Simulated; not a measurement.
Consider Li2CrCl4 (C2/m).

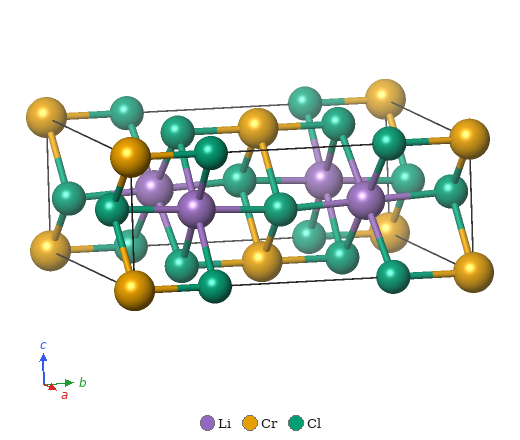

The structure (lithium purple, chromium orange, chlorine teal). Some periodic images of atoms are drawn too.

It takes space group C2/m (No. 12, monoclinic). The conventional cell has a = 7.487 Å, b = 10.154 Å, c = 3.798 Å, α = 90.00°, β = 95.47°, γ = 90.00°. Nearest to Li lie 6 Cl at 2.54 to 2.79 Å. Cr has 6 Cl at 2.40 to 2.85 Å nearest. Nearest to Cl lie 2 Cr at 2.40 to 2.85 Å and 2 Li at 2.54 Å. Nearest to Cl lie 1 Cr at 2.40 Å and 4 Li at 2.54 to 2.79 Å. Farther neighbours and most contacts between anions are not listed.

```
Li Cr Cl
1.0
     2.60967    5.07721    2.68401
     2.60967   -5.07721    2.68401
     2.45786    0.00000   -2.89517
Li Cr Cl
2 1 4
Direct
  0.00000 0.50000 0.50000
  0.50000 0.00000 0.50000
  0.00000 0.00000 0.00000
  0.24177 0.24177 0.46426
  0.23677 0.76323 0.00000
  0.75823 0.75823 0.53574
  0.76323 0.23677 0.00000
```

The cell and positions are those that the Materials Project relaxed with its own functionals (PBE, PBE+U or r2SCAN), kept fixed. The program's search for lower electronic states was switched off, so nothing shows that the state found is the lowest. PAW set soft_2, made with PBE.

A constrained-RPA run (non-magnetic LDA; Cr d + anion p, bands v14 to c3, 2×2×4 mesh, medium accuracy) builds 17 functions on bands 7.7 eV wide, with 28.0 electrons in the window. The bare on-site interaction is 19.3 eV and the bare J 0.65 eV.

**Question.** What U and J survive the screening?

On the Cr d shell, U = 7.24 eV (38 % of the bare value), U′ = 6.16 eV, J = 0.53 eV.

The parent state is non-magnetic and the interaction static (zero frequency); U depends on the window and the orbitals, so it belongs to this model alone. A window that holds the anion p bands defines a model with explicit ligands; its U belongs to that model and is not the U of DFT+U. Coarse meshes can leave U off its limit, most where the target bands are metallic.

Measured cost: 3.7 min on 4 threads of Arm Neoverse V2, shared host (SCF and constrained RPA, LDA, Li2CrCl4, 7 atoms, k-mesh 4×4×6, cutoff 420 eV, screening k-mesh 2×2×4).

[Paths, hosts, dates, memory and timing lines, banners, echoed tables and standing remarks are left out of the program output.]

[Logs are printed without paths, hosts, clocks, repeated set-up lines and the standing remarks that a program may print on its own settings, such as how far it seeks lower states.]

[Runs of the session that timed out or met a known fault of the program may be left out.]

[Hosts, paths, dates, database ids (printed as entryN), source tags and the programs' standing remarks are cut or masked in the printed files.]
